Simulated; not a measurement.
## The substitutional impurity Be_B in BP (F-43m) at charge 0

Aim: the structure, spin and electronic states of Be_B in BP (F-43m) with charge 0. The model is a cell of 64 host atoms with 1 B taken out and 1 Be put in.

Program: an electronic-structure code. Level of theory: plane-wave PAW DFT, r2SCAN; relaxation and single points of a defect supercell. Results are calculated unless marked as measured.

### 1. Set-up

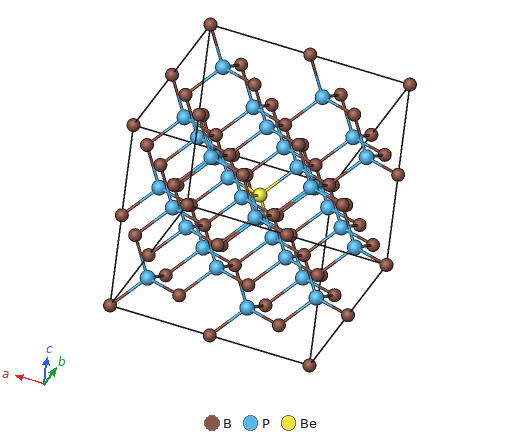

Start, viewed from a free direction; boron brown, phosphorus blue, beryllium yellow. Bonds to atoms that aren't drawn are left out. Some periodic images of atoms are drawn too.

The cell holds 64 atoms: 31 B, 32 P and 1 Be. Its edges and angles: a = 9.073 Å, b = 9.073 Å, c = 9.073 Å, α = 90.0°, β = 90.0°, γ = 90.0°. It derives from BP (space group F-43m). Nearest the centre at fractional (0.500, 0.500, 0.500): Be57 at 0.00 Å, P8 at 1.96 Å, P46 at 1.96 Å, P31 at 1.96 Å, P53 at 1.96 Å, B27 at 3.21 Å, B19 at 3.21 Å, B12 at 3.21 Å.

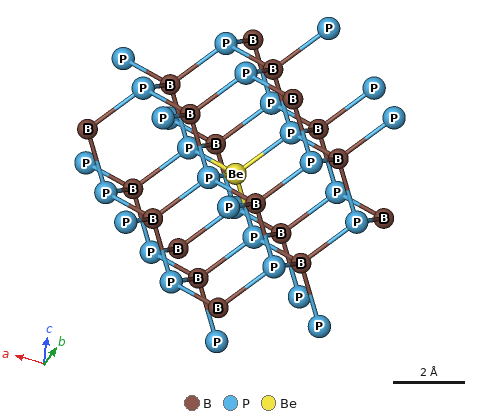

The atoms within 5 Å of the centre.

Screening for the image-charge correction: ε∞ = 9.31, ε0 = 9.42, computed on the host (DFPT, PBEsol, on the r2SCAN cell), and a cell off the functional's own equilibrium shifts the ionic part.

The cell's shortest repeat is 9.1 Å.

Spin is on, and the cell's moment is fixed at 1 μB.

### 2. Relaxation, r2SCAN

Each atom starts 0.05 Å or so off its site in a random direction: a symmetric start keeps its symmetry, and would miss off-centre moves and Jahn–Teller distortions. Forces are taken at the zone centre alone. The electron count is odd, so at least one spin is unpaired; this run locks the moment at 1 μB.

File q0_M1.relax_smeared/input.yaml:

```yaml
crystal:
  lattice:
    - [9.07308355, 0.0, 0.0]
    - [0.0, 0.0, -9.07308355]
    - [0.0, 9.07308355, 0.0]
  atoms:
    - { symbol: B, position: [0.0, 0.0, 0.0] }
    - { symbol: B, position: [0.0, 0.25, 0.25] }
    - { symbol: B, position: [0.25, 0.0, 0.25] }
    - { symbol: B, position: [0.25, 0.25, 0.0] }
    - { symbol: P, position: [0.125, 0.125, 0.375] }
    - { symbol: P, position: [0.125, 0.375, 0.125] }
    - { symbol: P, position: [0.375, 0.125, 0.125] }
    - { symbol: P, position: [0.375, 0.375, 0.375] }
    - { symbol: B, position: [0.0, 0.0, 0.5] }
    - { symbol: B, position: [0.0, 0.25, 0.75] }
    - { symbol: B, position: [0.25, 0.0, 0.75] }
    - { symbol: B, position: [0.25, 0.25, 0.5] }
    - { symbol: P, position: [0.125, 0.125, 0.875] }
    - { symbol: P, position: [0.125, 0.375, 0.625] }
    - { symbol: P, position: [0.375, 0.125, 0.625] }
    - { symbol: P, position: [0.375, 0.375, 0.875] }
    - { symbol: B, position: [0.0, 0.5, 0.0] }
    - { symbol: B, position: [0.0, 0.75, 0.25] }
    - { symbol: B, position: [0.25, 0.5, 0.25] }
    - { symbol: B, position: [0.25, 0.75, 0.0] }
    - { symbol: P, position: [0.125, 0.625, 0.375] }
    - { symbol: P, position: [0.125, 0.875, 0.125] }
    - { symbol: P, position: [0.375, 0.625, 0.125] }
    - { symbol: P, position: [0.375, 0.875, 0.375] }
    - { symbol: B, position: [0.0, 0.5, 0.5] }
    - { symbol: B, position: [0.0, 0.75, 0.75] }
    - { symbol: B, position: [0.25, 0.5, 0.75] }
    - { symbol: B, position: [0.25, 0.75, 0.5] }
    - { symbol: P, position: [0.125, 0.625, 0.875] }
    - { symbol: P, position: [0.125, 0.875, 0.625] }
    - { symbol: P, position: [0.375, 0.625, 0.625] }
    - { symbol: P, position: [0.375, 0.875, 0.875] }
    - { symbol: B, position: [0.5, 0.0, 0.0] }
    - { symbol: B, position: [0.5, 0.25, 0.25] }
    - { symbol: B, position: [0.75, 0.0, 0.25] }
    - { symbol: B, position: [0.75, 0.25, 0.0] }
    - { symbol: P, position: [0.625, 0.125, 0.375] }
    - { symbol: P, position: [0.625, 0.375, 0.125] }
    - { symbol: P, position: [0.875, 0.125, 0.125] }
    - { symbol: P, position: [0.875, 0.375, 0.375] }
    - { symbol: B, position: [0.5, 0.0, 0.5] }
    - { symbol: B, position: [0.5, 0.25, 0.75] }
    - { symbol: B, position: [0.75, 0.0, 0.75] }
    - { symbol: B, position: [0.75, 0.25, 0.5] }
    - { symbol: P, position: [0.625, 0.125, 0.875] }
    - { symbol: P, position: [0.625, 0.375, 0.625] }
    - { symbol: P, position: [0.875, 0.125, 0.625] }
    - { symbol: P, position: [0.875, 0.375, 0.875] }
    - { symbol: B, position: [0.5, 0.5, 0.0] }
    - { symbol: B, position: [0.5, 0.75, 0.25] }
    - { symbol: B, position: [0.75, 0.5, 0.25] }
    - { symbol: B, position: [0.75, 0.75, 0.0] }
    - { symbol: P, position: [0.625, 0.625, 0.375] }
    - { symbol: P, position: [0.625, 0.875, 0.125] }
    - { symbol: P, position: [0.875, 0.625, 0.125] }
    - { symbol: P, position: [0.875, 0.875, 0.375] }
    - { symbol: Be, position: [0.5, 0.5, 0.5] }
    - { symbol: B, position: [0.5, 0.75, 0.75] }
    - { symbol: B, position: [0.75, 0.5, 0.75] }
    - { symbol: B, position: [0.75, 0.75, 0.5] }
    - { symbol: P, position: [0.625, 0.625, 0.875] }
    - { symbol: P, position: [0.625, 0.875, 0.625] }
    - { symbol: P, position: [0.875, 0.625, 0.625] }
    - { symbol: P, position: [0.875, 0.875, 0.875] }
  host:
    repeats: [2, 2, 2]
    atoms:
      - { symbol: B, position: [0.0, 0.0, 0.0] }
      - { symbol: B, position: [0.0, 0.5, 0.5] }
      # ... 6 more atoms of the perfect host
basis:
  ecutwfc: 500
  xc_grid: 2
hamiltonian:
  xc: r2scan
kpoints:
  mp_grid: { grid: [1, 1, 1] }
magnetization:
  spin_polarized: true
  initial_magnetization: 1
  spin_locking: { lock_magnetization: hard }
scf:
  occupations: { method: fermi_dirac, width: 0.01 }
  max_iter: 100
output:
  forces: true
  charged_corrections:
    epsilon: 9.31
    static_epsilon: 9.42
    defect_position: [0.5, 0.5, 0.5]
relax:
  f_tol: 0.01
  max_steps: 80
  random_displacement: { amplitude: 0.05, seed: 5042 }
checkpoint:
  write: "../q0_M1.relax_smeared.run"
  compress: false
  write_wavefunctions: true
  write_every: 100000
```

The run is started by

```
dft run input.yaml --threads 4 --pin off --max-ram 9420MiB --backend cpu --events-out ev --progress --plain --runs-dir out
```

Numbers of over 12 decimals in the logs are rounded to 6 here.

Log:

```text
[... repeated set-up lines and file paths are left out, and long positions are rounded to six places ...]
Warning: This run holds its total moment fixed (magnetization.spin_locking.lock_magnetization: hard) and mixes its density by anderson or broyden (scf.mixing.algorithm, typed or taken by auto). [...]
Engine: dft, x86_64-unknown-linux-gnu
Pseudopotentials: kind: paw
Pseudopotential: B, paw, valence charge 3, recommended cutoff 500 eV (meta_gga), B.paw
Pseudopotential: P, paw, valence charge 5, recommended cutoff 500 eV (meta_gga), P.paw
Pseudopotential: Be, paw, valence charge 2, recommended cutoff 500 eV (meta_gga), Be.paw
Functional definition: r2SCAN
  parameter k0 = 0.174
  parameter k1 = 0.065
  parameter a1 = 4.9479
  exchange = r2scan_x(k0 = k0, k1 = k1, a1 = a1)
  correlation = r2scan_c
Crystal: 64 atoms, lattice volume = 746.904 Å³
Basis set: ecut = 500 eV, 18949 PW (Γ), exchange–correlation on 144×144×144 points (8 copies of the dense FFT grid, shifted against one another)
Bands: 192, of which v1, the nominal top of the filled ones, is band 128 counted from 1 (127 counted from 0)
Symmetry: 1 space group operations
k-points: 1
Non-local potential: B, projectors of the file, l = 0: 2, l = 1: 2, l = 2: 1
Non-local potential: P, projectors of the file, l = 0: 2, l = 1: 2, l = 2: 2
Non-local potential: Be, projectors of the file, l = 0: 2, l = 1: 2, l = 2: 1
PAW form: soft (Blöchl's): semilocal exchange-correlation on the pseudo side does not see the compensation charge
PAW frozen core: B, regenerated for the run's functional (the file was generated under x = pbe(κ = 0.804, μ = 0.219515), c = pbe(β = 0.066725))
PAW frozen core: P, regenerated for the run's functional (the file was generated under x = pbe(κ = 0.804, μ = 0.219515), c = pbe(β = 0.066725))
PAW frozen core: Be, regenerated for the run's functional (the file was generated under x = pbe(κ = 0.804, μ = 0.219515), c = pbe(β = 0.066725))
PAW one-centre angular grid: B, 302 points (default); XC on 160 Gauss nodes
PAW one-centre angular grid: P, 302 points (default); XC on 160 Gauss nodes
PAW one-centre angular grid: Be, 302 points (default); XC on 255 of its mesh's 2635 points in the sphere
Initial density: superposition of atomic densities (chi_scale 0.1, normalization cell, long waves kept (reshape's long-wave potential 0.07 eV rms))
Starting moments: Σ|m| = 1 μB on 64 of 64 sites
Initial wavefunctions: pseudopotential atomic-orbital guess
Functional: x = r2scan, c = r2scan; τ floored in thin density (d = 2e-4 eV/Å³)
SCF iter   1: F=—  HF=-29274.045089 eV  |F-HF|=—  |Δ(HF+E_count)|=         —  Δρ=4.44e-2 (↑4.44e-2 ↓4.35e-2)  dr2=6.23e1  dr2_τ=1.68e0  dr2_m=4.64e-3  M=1.000 μB ∫|m|=1.003 μB  β_m=1.20  ethr=3.10e-3  ⟨swp⟩=8.0  Hψ=1990  notcnv=0  defer=50
preconditioner: auto → Kerker (q_TF=auto, 2.281 Å⁻¹)  [metal: Δε(μ)=0.020 eV  Ē_g=11.590 eV  σ=0.010 eV  W_gap=0.46  n_scr=146 (ndim 8)  ℏωp=21.7 eV  f_vac=0.000  D(μ)=39.85/eV (n_scr^D=388)]
spin=Collinear: Kerker preconditioning applied to the charge; magnetization (m = ρ↑ − ρ↓) channel mixes plain (no charge-response kernel on spin).
SCF iter   2: F=—  HF=-29266.237409 eV  |F-HF|=—  |Δ(HF+E_count)|=    7.81e0  Δρ=3.22e-2 (↑3.22e-2 ↓3.21e-2)  dr2=3.33e1  dr2_τ=5.09e-2  dr2_m=7.33e-4  M=1.000 μB ∫|m|=1.130 μB  β_m=1.20  ethr=3.10e-3  ⟨swp⟩=2.0  Hψ=619  notcnv=0  defer=118  κ⁻¹=1.0e0(r=1)
SCF iter   3: F=—  HF=-29260.799308 eV  |F-HF|=—  |Δ(HF+E_count)|=    5.44e0  Δρ=1.04e-2 (↑1.03e-2 ↓1.04e-2)  dr2=3.67e0  dr2_τ=1.16e-2  dr2_m=1.31e-3  M=1.000 μB ∫|m|=1.316 μB  β_m=1.20  ethr=3.10e-3  ⟨swp⟩=4.0  Hψ=542  notcnv=0  defer=118  κ⁻¹=5.7e-2(r=2)
SCF iter   4: F=—  HF=-29260.646330 eV  |F-HF|=—  |Δ(HF+E_count)|=   1.53e-1  Δρ=5.21e-3 (↑5.19e-3 ↓5.21e-3)  dr2=9.35e-1  dr2_τ=3.36e-3  dr2_m=3.75e-4  M=1.000 μB ∫|m|=1.227 μB  β_m=1.20  ethr=1.44e-3  ⟨swp⟩=2.5  Hψ=536  notcnv=0  defer=118  κ⁻¹=8.3e-3(r=3)
SCF iter   5: F=—  HF=-29260.617316 eV  |F-HF|=—  |Δ(HF+E_count)|=   2.90e-2  Δρ=1.71e-3 (↑1.41e-3 ↓1.71e-3)  dr2=6.89e-2  dr2_τ=8.22e-4  dr2_m=6.09e-4  M=1.000 μB ∫|m|=1.151 μB  β_m=1.20  ethr=3.67e-4  ⟨swp⟩=3.5  Hψ=491  notcnv=0  defer=118  κ⁻¹=2.7e-4(r=4)
SCF iter   6: F=—  HF=-29260.627624 eV  |F-HF|=—  |Δ(HF+E_count)|=   1.03e-2  Δρ=9.64e-4 (↑9.64e-4 ↓9.07e-4)  dr2=1.86e-2  dr2_τ=2.30e-4  dr2_m=1.14e-4  M=1.000 μB ∫|m|=1.197 μB  β_m=1.20  ethr=2.70e-5  ⟨swp⟩=4.5  Hψ=494  notcnv=0  defer=118  κ⁻¹=1.0e-4(r=5)
SCF iter   7: F=—  HF=-29260.631756 eV  |F-HF|=—  |Δ(HF+E_count)|=   4.13e-3  Δρ=4.54e-4 (↑4.54e-4 ↓3.72e-4)  dr2=2.88e-3  dr2_τ=5.78e-5  dr2_m=9.95e-5  M=1.000 μB ∫|m|=1.184 μB  β_m=1.20  ethr=7.28e-6  ⟨swp⟩=4.0  Hψ=451  notcnv=0  defer=118  κ⁻¹=5.8e-5(r=6)
SCF iter   8: F=—  HF=-29260.633145 eV  |F-HF|=—  |Δ(HF+E_count)|=   1.39e-3  Δρ=2.82e-4 (↑2.08e-4 ↓2.82e-4)  dr2=1.04e-3  dr2_τ=1.60e-5  dr2_m=9.49e-5  M=1.000 μB ∫|m|=1.155 μB  β_m=1.20  ethr=1.13e-6  ⟨swp⟩=2.0  Hψ=496  notcnv=0  defer=118  κ⁻¹=1.3e-5(r=7)
SCF iter   9: F=—  HF=-29260.634162 eV  |F-HF|=—  |Δ(HF+E_count)|=   1.02e-3  Δρ=2.50e-4 (↑1.70e-4 ↓2.50e-4)  dr2=8.96e-4  dr2_τ=9.97e-6  dr2_m=4.91e-5  M=1.000 μB ∫|m|=1.159 μB  β_m=1.20  ethr=4.07e-7  ⟨swp⟩=2.0  Hψ=613  notcnv=0  defer=118  κ⁻¹=2.2e-6(r=8)
SCF iter  10: F=—  HF=-29260.634307 eV  |F-HF|=—  |Δ(HF+E_count)|=   1.45e-4  Δρ=1.51e-4 (↑1.35e-4 ↓1.51e-4)  dr2=3.63e-4  dr2_τ=5.80e-6  dr2_m=9.68e-6  M=1.000 μB ∫|m|=1.165 μB  β_m=1.20  ethr=3.51e-7  ⟨swp⟩=2.0  Hψ=517  notcnv=0  defer=118  κ⁻¹=1.8e-6(r=8)
SCF iter  11: F=—  HF=-29260.634385 eV  |F-HF|=—  |Δ(HF+E_count)|=   7.81e-5  Δρ=8.46e-5 (↑5.69e-5 ↓8.46e-5)  dr2=8.03e-5  dr2_τ=1.34e-6  dr2_m=1.08e-5  M=1.000 μB ∫|m|=1.164 μB  β_m=1.20  ethr=1.42e-7  ⟨swp⟩=2.5  Hψ=526  notcnv=0  defer=118  κ⁻¹=5.9e-6(r=8)
SCF iter  12: F=—  HF=-29260.634426 eV  |F-HF|=—  |Δ(HF+E_count)|=   4.07e-5  Δρ=4.90e-5 (↑3.80e-5 ↓4.90e-5)  dr2=3.48e-5  dr2_τ=3.22e-7  dr2_m=2.81e-6  M=1.000 μB ∫|m|=1.161 μB  β_m=1.20  ethr=3.15e-8  ⟨swp⟩=2.0  Hψ=596  notcnv=0  defer=118  κ⁻¹=8.5e-6(r=8)
SCF iter  13: F=—  HF=-29260.634441 eV  |F-HF|=—  |Δ(HF+E_count)|=   1.45e-5  Δρ=1.39e-5 (↑1.39e-5 ↓1.35e-5)  dr2=2.78e-6  dr2_τ=4.01e-8  dr2_m=4.11e-7  M=1.000 μB ∫|m|=1.161 μB  β_m=1.20  ethr=1.37e-8  ⟨swp⟩=2.5  Hψ=527  notcnv=0  defer=118  κ⁻¹=6.7e-5(r=8)
SCF iter  14: F=—  HF=-29260.634443 eV  |F-HF|=—  |Δ(HF+E_count)|=   1.87e-6  Δρ=1.01e-5 (↑6.12e-6 ↓1.01e-5)  dr2=1.24e-6  dr2_τ=1.41e-8  dr2_m=1.70e-7  M=1.000 μB ∫|m|=1.161 μB  β_m=1.20  ethr=9.80e-10  ⟨swp⟩=4.0  Hψ=1026  notcnv=0  κ⁻¹=3.4e-5(r=8)
[...]
relax step   4: F+E_penalty+E_count = -29262.67547765 eV  Δ(F+E_penalty+E_count) = -1.995e-1 eV  max|allowed force component| = 2.551e-1 eV/Å  Δτ_max = 0.1789 Å  (10 SCF iters, dr2 threshold 1.00e-4 eV, accepted)
relax step   5: F+E_penalty+E_count = -29262.70996578 eV  Δ(F+E_penalty+E_count) = -3.449e-2 eV  max|allowed force component| = 5.010e-2 eV/Å  Δτ_max = 0.0174 Å  (7 SCF iters, dr2 threshold 4.07e-6 eV, accepted)
relax step   6: F+E_penalty+E_count = -29262.71093374 eV  Δ(F+E_penalty+E_count) = -9.680e-4 eV  max|allowed force component| = 1.496e-2 eV/Å  Δτ_max = 0.0034 Å  (7 SCF iters, dr2 threshold 1.57e-7 eV, accepted)
SCF iter   1: F=—  HF=-29262.710472 eV  |F-HF|=—  |Δ(HF+E_count)|=         —  Δρ=4.01e-5 (↑3.71e-5 ↓4.01e-5)  dr2=3.56e-5  dr2_τ=3.66e-6  dr2_m=2.98e-7  M=1.000 μB ∫|m|=1.184 μB  β_m=1.20  ethr=1.57e-7  ⟨swp⟩=5.0  Hψ=901  notcnv=0  defer=116
SCF iter   2: F=—  HF=-29262.711016 eV  |F-HF|=—  |Δ(HF+E_count)|=   5.44e-4  Δρ=2.87e-5 (↑2.78e-5 ↓2.87e-5)  dr2=1.76e-5  dr2_τ=4.34e-8  dr2_m=2.39e-8  M=1.000 μB ∫|m|=1.184 μB  β_m=1.20  ethr=1.40e-8  ⟨swp⟩=3.0  Hψ=638  notcnv=0  defer=116  κ⁻¹=1.0e0(r=1)
SCF iter   3: F=—  HF=-29262.711014 eV  |F-HF|=—  |Δ(HF+E_count)|=   1.23e-6  Δρ=1.38e-5 (↑1.38e-5 ↓1.32e-5)  dr2=3.62e-6  dr2_τ=1.03e-8  dr2_m=5.47e-9  M=1.000 μB ∫|m|=1.184 μB  β_m=1.20  ethr=6.91e-9  ⟨swp⟩=2.0  Hψ=354  notcnv=0  defer=116  κ⁻¹=1.8e-1(r=2)
SCF iter   4: F=—  HF=-29262.711015 eV  |F-HF|=—  |Δ(HF+E_count)|=   9.36e-8  Δρ=3.98e-6 (↑3.98e-6 ↓3.64e-6)  dr2=4.53e-7  dr2_τ=9.45e-10  dr2_m=4.43e-9  M=1.000 μB ∫|m|=1.184 μB  β_m=1.20  ethr=1.42e-9  ⟨swp⟩=2.0  Hψ=438  notcnv=0  defer=116  κ⁻¹=9.7e-3(r=3)
SCF iter   5: F=—  HF=-29262.711015 eV  |F-HF|=—  |Δ(HF+E_count)|=   5.16e-8  Δρ=1.73e-6 (↑1.73e-6 ↓1.68e-6)  dr2=5.47e-8  dr2_τ=1.90e-10  dr2_m=1.09e-9  M=1.000 μB ∫|m|=1.184 μB  β_m=1.20  ethr=3.92e-11  ⟨swp⟩=3.0  Hψ=1207  notcnv=0  κ⁻¹=1.2e-3(r=4)
SCF iter   6: F=-29262.711015 eV  HF=-29262.711015 eV  |F-HF|=4.73e-11  |Δ(HF+E_count)|=   2.56e-8  Δρ=7.17e-7 (↑7.17e-7 ↓6.85e-7)  dr2=1.21e-8  dr2_τ=9.09e-11  dr2_m=7.72e-11  M=1.000 μB ∫|m|=1.184 μB  ethr=2.15e-11  ⟨swp⟩=3.5  Hψ=873  notcnv=0
SCF 7 converged in 6 iterations: F = -29262.711015 eV  dr2 = 1.21e-8
relax step   7: F+E_penalty+E_count = -29262.71101459 eV  Δ(F+E_penalty+E_count) = -8.084e-5 eV  max|allowed force component| = 5.102e-3 eV/Å  Δτ_max = 0.0016 Å  (6 SCF iters, accepted)
NSCF: frozen V_eff on 1 k-points
the band table was solved once a step of the walk had ended and its energy, with any forces and stress, was formed, with the checks that follow a solve (2144 applications of the Hamiltonian). They found nothing against the state; [...]
iter 1 solved again at ethr=4.77e-12 eV; its pass at ethr=3.10e-3 eV (dr2=1.22e-8 eV) is discarded
SCF iter   1: F=—  HF=-29262.711015 eV  |F-HF|=—  |Δ(HF+E_count)|=         —  Δρ=7.18e-7 (↑7.18e-7 ↓6.85e-7)  dr2=1.21e-8  dr2_τ=9.12e-11  dr2_m=7.80e-11  M=1.000 μB ∫|m|=1.184 μB  β_m=1.20  ethr=4.77e-12  ⟨swp⟩=1.0  Hψ=1068  notcnv=0
SCF iter   2: F=-29262.711015 eV  HF=-29262.711015 eV  |F-HF|=4.98e-10  |Δ(HF+E_count)|=  8.22e-10  Δρ=5.17e-7 (↑5.17e-7 ↓5.13e-7)  dr2=6.47e-9  dr2_τ=3.10e-11  dr2_m=4.82e-12  M=1.000 μB ∫|m|=1.184 μB  ethr=4.76e-12  ⟨swp⟩=2.0  Hψ=647  notcnv=0
SCF 8 converged in 2 iterations: F = -29262.711015 eV  dr2 = 6.47e-9
NSCF: frozen V_eff on 1 k-points
the band table was solved once a step of the walk had ended and its energy, with any forces and stress, was formed, with the checks that follow a solve (1490 applications of the Hamiltonian). They found nothing against the state; [...]
SCF converged after 2 iterations
Stability not checked: this state was not tested for a lower state beside it, because the mixer in use, unlike msr1, does not test its closes by its own steps (another_mixer; see scf.mixing.algorithm and scf.lower_state_search)
Magnetization: 1.0000 μB (128.0000 up, 127.0000 down)
Absolute magnetization: 1.1854 μB (∫|ρ↑−ρ↓|, with the PAW one-centre terms)
Spin contamination: 0.0011 ħ² per cell (⟨S²⟩ above its minimum at these occupations)
Per-site moments (μB) at R_I (Å): [(0.010450, 0.809603), (0.010065, 0.808484), (0.011111, 0.808225), [... 61 left out ...]
Free energy (F): -29262.711015 eV
Harris-Foulkes:  -29262.711015 eV  (|F-HF|=4.98e-10)
Internal energy: -29262.711013 eV  (E = F + TS)
E sigma→0 (E₀):  -29262.711014 eV
Entropy (-TS):   -0.000002 eV (-0.000 meV/atom)
Fermi energy:    9.493612 (↑ 10.075989, ↓ 9.446518) eV
--- Per-component energies (eV) ---
  E_band       = 623.475785
  E_kinetic    = 3890.901521
  E_local      = -2165.618468  (includes V_loc(G=0)·N_el)
  E_nonlocal   = 1406.438527
  E_hartree    = 561.010094
  E_xc         = -2907.835002
  E_vxc        = -3447.750884  (∫ρ·V_xc dr)
  E_paw        = -20968.856239  (= ΣΔE_a)
  E_vpaw       = -339.427056  (= ΣTr[D̂ρ^β])
  E_aug_tail   = -0.000031  (compensation charges beyond the density's cutoff)
  E_vtau       = 156.912035  (kinetic-family band-sum trace: ∫τ·v_τ [+ j·A + Jᵃ·Aᵃ] dr)
  E_ewald      = -9075.260735
  E_core_change = -3.490680  (= ΣΔE_core)
  E_smearing   = -0.000002  (= −TS)
  E_closure    = -0.000000  (closes the sum)
  Σ components = -29262.711015   (vs F -29262.711015, Δ=0.00e0)
--- Forces (eV/Å), atoms counted from 1 ---
  atom   1  B      0.00097446     0.00135148     0.00034841
  atom   2  B      0.00017034     0.00122689     0.00043976
  [... 5 atoms left out ...]
  atom   8  P     -0.00310805    -0.00397561    -0.00060230
  [... 3 atoms left out ...]
  atom  12  B     -0.00053281     0.00124869     0.00109292
  [... 6 atoms left out ...]
  atom  19  B      0.00100264     0.00188903    -0.00015852
  [... 7 atoms left out ...]
  atom  27  B      0.00008960     0.00178401     0.00093854
  [... 3 atoms left out ...]
  atom  31  P     -0.00193543    -0.00514382    -0.00173603
  [... 10 atoms left out ...]
  atom  42  B     -0.00103909     0.00178577     0.00045186
  [... 1 atom left out ...]
  atom  44  B      0.00129078     0.00388144     0.00144356
  [... 1 atom left out ...]
  atom  46  P      0.00144846    -0.00372551    -0.00076084
  [... 6 atoms left out ...]
  atom  53  P      0.00121258    -0.00290823    -0.00256094
  [... 3 atoms left out ...]
  atom  57  Be     0.00061195     0.00289431     0.00154012
  [... 7 atoms left out ...]
  max |Σ_I F_I| component: 2.23e-3 eV/Å
--- Band table (eV) ---
  k-point 0 ↑: bands = ["-7.0462", "-5.5525", "-5.5524", "-5.5157", [... 184 left out ...] "16.1060", "16.1851", "16.1856", "16.3897"]
  k-point 0 ↓: bands = ["-7.0301", "-5.5353", "-5.5352", "-5.4940", [... 184 left out ...] "16.1390", "16.1995", "16.2000", "16.4106"]
--- Relaxed structure (7 steps of the walk, 7 accepted, 0 SCFs on fresh bases) ---
  F+E_penalty+E_count = -29262.71101459 eV   max|allowed force component| = 5.102e-3 eV/Å
  atoms:
    - { symbol: B, position: [-0.000137, 0.000478, -0.000711] }
    - { symbol: B, position: [-0.000282, 0.250492, 0.249394] }
    [... 5 atoms left out ...]
    - { symbol: P, position: [0.370897, 0.369039, 0.370326] }
    [... 3 atoms left out ...]
    - { symbol: B, position: [0.247853, 0.248635, 0.497925] }
    [... 6 atoms left out ...]
    - { symbol: B, position: [0.248188, 0.499561, 0.247605] }
    [... 7 atoms left out ...]
    - { symbol: B, position: [0.247837, 0.501847, 0.751148] }
    [... 3 atoms left out ...]
    - { symbol: P, position: [0.370879, 0.629468, 0.630783] }
    [... 10 atoms left out ...]
    - { symbol: B, position: [0.500573, 0.249306, 0.750469] }
    [... 1 atom left out ...]
    - { symbol: B, position: [0.751012, 0.249324, 0.499982] }
    [... 1 atom left out ...]
    - { symbol: P, position: [0.631023, 0.369296, 0.630498] }
    [... 6 atoms left out ...]
    - { symbol: P, position: [0.631301, 0.629463, 0.370310] }
    [... 3 atoms left out ...]
    - { symbol: Be, position: [0.498842, 0.501522, 0.498271] }
    [... 7 atoms left out ...]
```

Elapsed: 57 s, on 4 threads of Intel Xeon 6975P-C (Granite Rapids), shared host; peak memory 1.7 GiB.

(Continued in part 2 of 3.)

[Logs are printed without paths, hosts, clocks, repeated set-up lines and the standing remarks that a program may print on its own settings, such as how far it seeks lower states.]

[Hosts, paths, dates, database ids (printed as entryN), source tags and the programs' standing remarks are cut or masked in the printed files.]

[A defect's name tells the site on which it was built; relaxed atoms can leave that site.]

[For some hosts the program warned that the k-mesh of the response run may be too coarse for force constants and the static dielectric constant; such warnings are not shown here.]
